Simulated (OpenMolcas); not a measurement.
Multiconfigurational calculation for Cr³⁺

System: Cr³⁺, among 6 point charges of −1.3 e at 1.87 Å, trigonal prism (D3h), axial distortion 0.88, whose field is part of the energies.
Method: state-averaged SS-CASPT2, IPEA shift 0.25, imaginary shift 0.1 hartree, closed shells 3s 3p correlated, active space 3 electrons in the shell 3d, basis ANO-RCC-VDZP, DKH2 scalar Hamiltonian, spin-orbit coupling by RASSI with atomic mean-field integrals (OpenMolcas).

### The input
```
&GATEWAY
Coord
1

Cr 0.0 0.0 0.0
Basis=ANO-RCC-VDZP
Group=NoSym
NoMove
AngMom=0.0 0.0 0.0
AMFI
XField
6 Angstrom 0
1.280293 0.000000 1.362993 -1.300000
-0.640147 1.108767 1.362993 -1.300000
-0.640147 -1.108767 1.362993 -1.300000
1.280293 0.000000 -1.362993 -1.300000
-0.640147 1.108767 -1.362993 -1.300000
-0.640147 -1.108767 -1.362993 -1.300000
&SEWARD
&RASSCF
FileOrb=start.orb
Symmetry=1
Spin=4
nActEl=3 0 0
Inactive=9
Ras2=5
CIRoot=10 10 1
SDav=10
CIMx=300
Iter=120 100
PrWF=0.3
OrbListing=Nothing
MaxOrb=0
>>> COPY $Project.JobIph JOB001
&RASSCF
FileOrb=start.orb
Symmetry=1
Spin=2
nActEl=3 0 0
Inactive=9
Ras2=5
CIRoot=40 40 1
SDav=40
CIMx=300
Iter=120 100
PrWF=0.3
OrbListing=Nothing
MaxOrb=0
>>> COPY $Project.JobIph JOB002
&RASSI
NrOfJobIphs=2 10 40
1 2 3 4 5 6 7 8 9 10
1 2 3 4 5 6 7 8 9 10 11 12 13 14 15 16 17 18 19 20 21 22 23 24 25 26 27
28 29 30 31 32 33 34 35 36 37 38 39 40
IphNames
JOB001
JOB002
EJob
SpinOrbit
DIPRint=1.0
SOCoupling=1000.0
Subsets=2
Property=9
'ANGMOM' 1 'ANGMOM' 2 'ANGMOM' 3 'MLTPL  1' 1 'MLTPL  1' 2 'MLTPL  1' 3
'AMFI' 1 'AMFI' 2 'AMFI' 3
SOProperty=3
'ANGMOM' 1 'ANGMOM' 2 'ANGMOM' 3
>>> COPY JOB001 $Project.JobIph
&CASPT2
Multistate=10 1 2 3 4 5 6 7 8 9 10
NoMult
Frozen=5
IPEA=0.25
Imaginary=0.1
MaxIter=60
WThr=0.0 0.3 0.05
PrWF=0.5
NoMix
>>> COPY JOB002 $Project.JobIph
&CASPT2
Multistate=40 1 2 3 4 5 6 7 8 9 10 11 12 13 14 15 16 17 18 19 20 21 22
23 24 25 26 27 28 29 30 31 32 33 34 35 36 37 38 39 40
NoMult
Frozen=5
IPEA=0.25
Imaginary=0.1
MaxIter=60
WThr=0.0 0.3 0.05
PrWF=0.5
NoMix
```

The file start.orb holds starting orbitals from an earlier step. A driver script formed the levels outside the program, from RASSI's spin-orbit matrix and the CASPT2 energies (for multi-state variants, the effective Hamiltonian), averaged over the components of each term or state. The log and the time are those of the CASPT2 step.

Run as:
```bash
OMP_NUM_THREADS=1 MOLCAS_MEM=1689 MOLCAS_PROJECT=a pymolcas a.inp > a.log  # once for each step of the input, in one work folder
```

### Output (extracts)
```
--- CASPT2 ---
Orbital specifications:
      -----------------------

      Symmetry species                           1
                                                 a
      Frozen orbitals                            5
      Inactive orbitals                          4
      Active orbitals                            5
      Secondary orbitals                        20
      Deleted orbitals                           0
      Number of basis functions                 34
Type of calculation                        SS-CASPT2
      Fock operator                              state-specific
      IPEA shift                                 0.25
      Real shift                                 0.00
      Imaginary shift                            0.10
      The input orbitals will be transformed to quasi-canonical
Reference energy:       -1054.4158713906
      E2 (Non-variational):      -0.2598503927
      Shift correction:          -0.0001089735
      E2 (Variational):          -0.2599593662
      Total energy:           -1054.6758307569
      Residual norm:              0.0000005521
      Reference weight:           0.95699
      Contributions to the CASPT2 correlation energy
      Active & Virtual Only:         -0.0180210789
      One Inactive Excited:          -0.1123101005
      Two Inactive Excited:          -0.1295192132
Reference energy:       -1054.4022390954
      E2 (Non-variational):      -0.2596670900
      Shift correction:          -0.0000974244
      E2 (Variational):          -0.2597645144
      Total energy:           -1054.6620036098
      Residual norm:              0.0000001229
      Reference weight:           0.95734
      Contributions to the CASPT2 correlation energy
      Active & Virtual Only:         -0.0175275091
      One Inactive Excited:          -0.1125353670
      Two Inactive Excited:          -0.1296042139
::    CASPT2 Root  1     Total energy:  -1054.67583076
::    CASPT2 Root  2     Total energy:  -1054.66200361
::    CASPT2 Root  3     Total energy:  -1054.66200369
::    CASPT2 Root  4     Total energy:  -1054.64527366
::    CASPT2 Root  5     Total energy:  -1054.64528112
::    CASPT2 Root  6     Total energy:  -1054.63327626
::    CASPT2 Root  7     Total energy:  -1054.63248279
::    CASPT2 Root  8     Total energy:  -1054.59447969
::    CASPT2 Root  9     Total energy:  -1054.59447938
::    CASPT2 Root 10     Total energy:  -1054.54274218
--- CASPT2 ---
Orbital specifications:
      -----------------------

      Symmetry species                           1
                                                 a
      Frozen orbitals                            5
      Inactive orbitals                          4
      Active orbitals                            5
      Secondary orbitals                        20
      Deleted orbitals                           0
      Number of basis functions                 34
Type of calculation                        SS-CASPT2
      Fock operator                              state-specific
      IPEA shift                                 0.25
      Real shift                                 0.00
      Imaginary shift                            0.10
      The input orbitals will be transformed to quasi-canonical
Reference energy:       -1054.3343195924
      E2 (Non-variational):      -0.2690319260
      Shift correction:          -0.0001696683
      E2 (Variational):          -0.2692015943
      Total energy:           -1054.6035211867
      Residual norm:              0.0000002424
      Reference weight:           0.95258
      Contributions to the CASPT2 correlation energy
      Active & Virtual Only:         -0.0218165419
      One Inactive Excited:          -0.1181976482
      Two Inactive Excited:          -0.1290177359
Reference energy:       -1054.3343195924
      E2 (Non-variational):      -0.2692018773
      Shift correction:          -0.0001684749
      E2 (Variational):          -0.2693703522
      Total energy:           -1054.6036899447
      Residual norm:              0.0000002441
      Reference weight:           0.95256
      Contributions to the CASPT2 correlation energy
      Active & Virtual Only:         -0.0218014979
      One Inactive Excited:          -0.1181920662
      Two Inactive Excited:          -0.1292083133
::    CASPT2 Root  1     Total energy:  -1054.60352119
::    CASPT2 Root  2     Total energy:  -1054.60368994
::    CASPT2 Root  3     Total energy:  -1054.59220244
::    CASPT2 Root  4     Total energy:  -1054.59221581
::    CASPT2 Root  5     Total energy:  -1054.59454982
::    CASPT2 Root  6     Total energy:  -1054.59015551
::    CASPT2 Root  7     Total energy:  -1054.59014220
::    CASPT2 Root  8     Total energy:  -1054.57975601
::    CASPT2 Root  9     Total energy:  -1054.57975812
::    CASPT2 Root 10     Total energy:  -1054.58246208
::    CASPT2 Root 11     Total energy:  -1054.58246166
::    CASPT2 Root 12     Total energy:  -1054.58284232
::    CASPT2 Root 13     Total energy:  -1054.57393864
::    CASPT2 Root 14     Total energy:  -1054.57393950
::    CASPT2 Root 15     Total energy:  -1054.55109675
::    CASPT2 Root 16     Total energy:  -1054.55109997
::    CASPT2 Root 17     Total energy:  -1054.54655572
::    CASPT2 Root 18     Total energy:  -1054.54656292
::    CASPT2 Root 19     Total energy:  -1054.54928584
::    CASPT2 Root 20     Total energy:  -1054.54933912
::    CASPT2 Root 21     Total energy:  -1054.54940466
::    CASPT2 Root 22     Total energy:  -1054.54404257
::    CASPT2 Root 23     Total energy:  -1054.54404244
::    CASPT2 Root 24     Total energy:  -1054.54569254
::    CASPT2 Root 25     Total energy:  -1054.54561413
::    CASPT2 Root 26     Total energy:  -1054.53785302
::    CASPT2 Root 27     Total energy:  -1054.53785468
::    CASPT2 Root 28     Total energy:  -1054.52785359
::    CASPT2 Root 29     Total energy:  -1054.49862239
::    CASPT2 Root 30     Total energy:  -1054.49856419
```

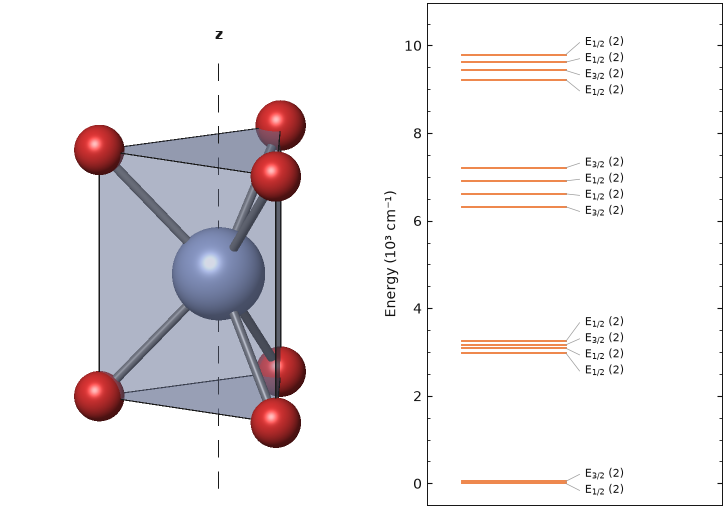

Cr³⁺ (3d³) among 6 point charges of −1.3 e at 1.87 Å, arranged as: trigonal prism (D3h), axial distortion 0.88, with its levels. Labels give the representation in O, Td, D4 or D3 as the site allows (double group for half-integer spin) where it could be assigned and, in brackets, the degeneracy; spin-free states, where drawn, share the zero of the spin-orbit levels. The ground level is E₁/₂, a Kramers doublet, 100 % from states of spin multiplicity 4. Its principal g values are 2.00, 3.26 and 3.26. The next level lies at 46 cm⁻¹ (E₃/₂).

### Key numbers

```tsv
quantity	value
outcome	converged
energy of the lowest spin-free term	−1054.67583 hartree
energy of the lowest spin-orbit level	−1054.67619 hartree
CASPT2 correlation energy	−0.2600 hartree
largest spread among components of a term	174.1 cm⁻¹
lowest reference weight	0.946
hardware	1 thread of Arm Neoverse V1, 24 GiB of memory available, shared host
wall time	4.7 s
```

### Notes

The components of ⁴E, which symmetry makes degenerate, are split by 174 cm⁻¹ in CASPT2. This is an artefact; the levels of such states rest on averages and are uncertain by about as much. Limits: point charges lack covalency, field too small at true ligand charges.
